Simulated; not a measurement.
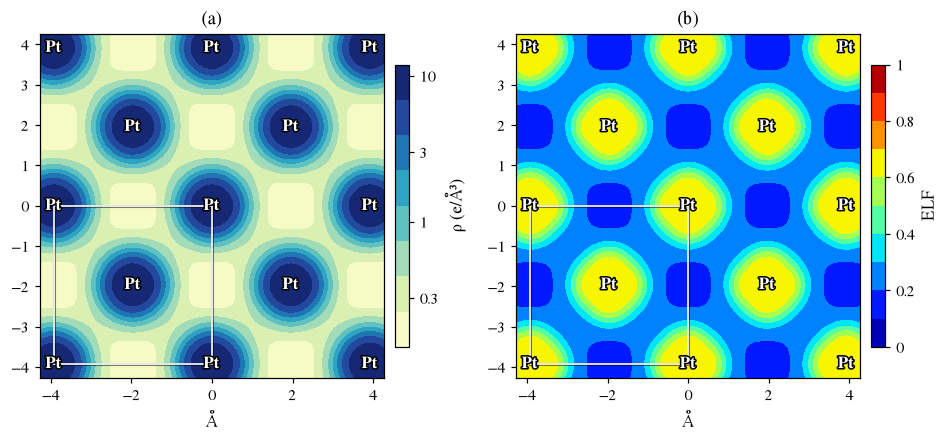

Figure. Pt. (a) valence pseudo-density; (b) ELF on the (100) plane of the conventional cell.

Space group Fm-3m; computed pressure about 10 GPa in this cell; the program warned that a starting moment wasn't kept; spin-polarised, but the moments vanished.

These are results of DFT, PBE, PAW with the program's default frozen-core files, scalar-relativistic, not measurements.

In a PAW calculation such maps are meaningful between the atoms, not at the nuclei.

Input

```
crystal:
  lattice:
    - [0.0, 1.9609, 1.9609]
    - [1.9609, 0.0, 1.9609]
    - [1.9609, 1.9609, 0.0]
  atoms:
    - { symbol: Pt, position: [0.0, 0.0, 0.0], spin: 0.6 }
magnetization:
  spin_polarized: true
kpoints:
  mp_grid: { grid: [14, 14, 14] }
scf:
  occupations: { method: fermi_dirac, width: 0.1 }
  lower_state_search: "off"
hamiltonian:
  xc: pbe
  pseudopotentials: { kind: paw }
output:
  forces: true
  stress: true
  eigenvalues: true
  populations: true
  dos: { projected: true, de: 0.1, e_range: [-8, 5] }
  write_density: true
  write_potential: true
  elf: true
  volumetric_format: npy
```

Command:

```sh
dft run input.yaml --threads 1 --pin off --max-ram 3072MiB --backend cpu --events-out ev --progress --plain --runs-dir out
```

Below, planes, directions and counts refer to the conventional cell (a = 3.92 Å, b = 3.92 Å, c = 3.92 Å, α = 90.00°, β = 90.00°, γ = 90.00°).

> What do the fields say about this system?

The section cuts through Pt sites.
Pt–Pt (2.77 Å): ρ is about 0.37 e/Å³ halfway; the ELF is about 0.30 at the midpoint (no shared electron pair shows on this line).
Between the atoms the lowest density in this plane is 0.14 e/Å³.
The features right at Pt lie inside the PAW spheres, where the map follows smoothed inner orbitals and isn't to be read closely.

> Metal or insulator at this level of theory?

It is metallic or semimetallic at this level of theory: no gap opens.

Timing: the run behind this needed 6.7 s of wall time on one thread of Arm Neoverse V1, with a peak memory of 0.27 GiB. The host was shared with other jobs. The program was a development build.
